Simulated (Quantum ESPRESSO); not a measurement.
# The crystal structure of TlI

TlI, cubic, space group Pm3̄m (No. 221), with a = 4.137 Å. The picture shows the structure after relaxing cell and atoms with PBEsol in Quantum ESPRESSO.

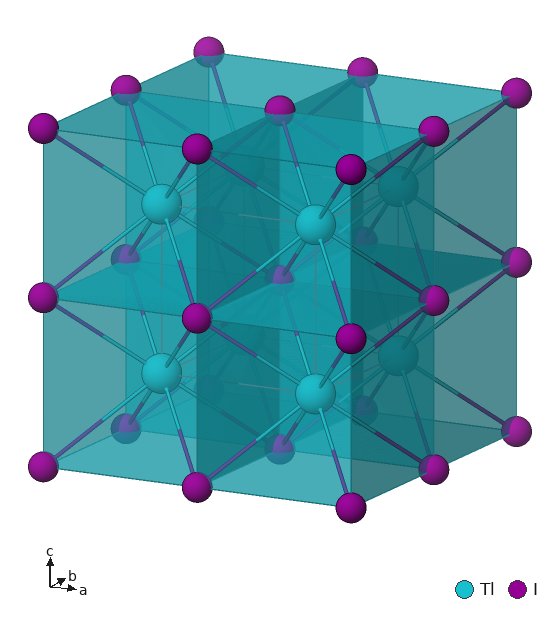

The Tl atoms sit inside the shaded polyhedra. The frame is the conventional cell. Atoms beyond the cell are drawn where they complete the neighbours of those inside.

Each Tl has eight I neighbours, 3.58 Å away, at the corners of a regular cube. The TlI₈ cubes share faces, edges and corners with one another. Each I is bound to eight Tl. Taken together, the bonds run through the whole crystal in three dimensions.

The conventional cell holds 1 formula unit in 70.8 Å³, which makes a density of 7.77 g/cm³.

The run (Quantum ESPRESSO's pw.x, cell relaxation, PBEsol, TlI, 2 atoms, k-mesh 6×6×6, cutoff 952.4 eV) took 31 s on 4 MPI ranks of Arm Neoverse V2, shared host.

[This study's Quantum ESPRESSO runs used version 7.5.]
